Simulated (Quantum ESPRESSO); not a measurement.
# Ca(111) seen layer by layer

A film of Ca (space group Fm3̄m) with (111) faces, 6 atomic planes thick (a = 3.952 Å in the plane). The left map weighs each state by its share in the outer layers of one face and the vacuum above them, the right one by its share in a slice in the middle. Calculated in Quantum ESPRESSO with the PBE functional (a plane-wave cutoff of 544 eV and 12 × 12 × 1 k-points). Zero is the Fermi level.

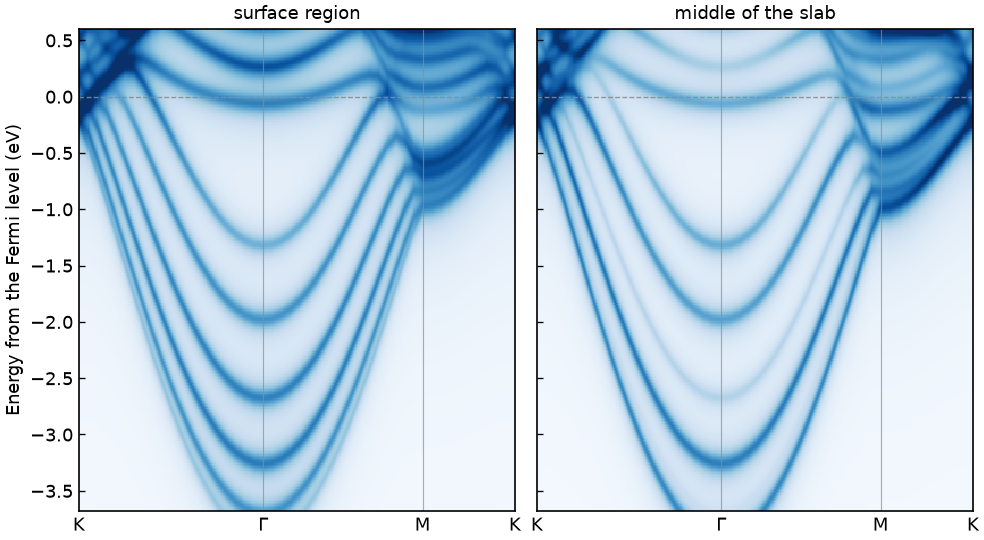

**Which states would you call surface states, and how can you tell?** Those with their weight in the outer layers and next to none in the middle, such as the level at 0.26 eV at Γ. With only 6 planes, though, a film level with a node in the middle can look much the same.

**Why are there so many separate lines?** The slab is 6 atomic planes thick, so each bulk band appears as a bundle of standing waves across the film.

Levels at the labelled points that keep to the outer layers:

```
point  energy (eV)  weight in the two outer regions (%)  weight in the middle region (%)
    Γ         0.26                                   66                                6
```

For comparison, half of all levels shown have more than 37 % of their weight in the outer regions and more than 14 % in the middle one. In a film of 6 planes other surface states can reach the middle too and so miss this list.

For this picture levels are drawn 140 meV wide (full width at half height), and joined by number between the computed points, so a crossing can look like a narrow gap; dark means much weight. Each panel has its own colour scale. Spin–orbit coupling is left out.

Wall times in the study that this comes from, which may hold more runs than are used here (Quantum ESPRESSO's pw.x, PBE, Ca, 6 atoms, cutoff 544.2 eV), all on 4 MPI ranks of AMD EPYC 9R45 (Zen 5), shared host:

| run | k-mesh | wall time |
| --- | --- | --- |
| SCF | 12×12×1 | 56 s |
| bands at fixed density | – | 75 s |

Each time is that of one step. Some steps read the files of earlier runs, which need not all be listed here.

[This study's Quantum ESPRESSO runs used version 7.5.]
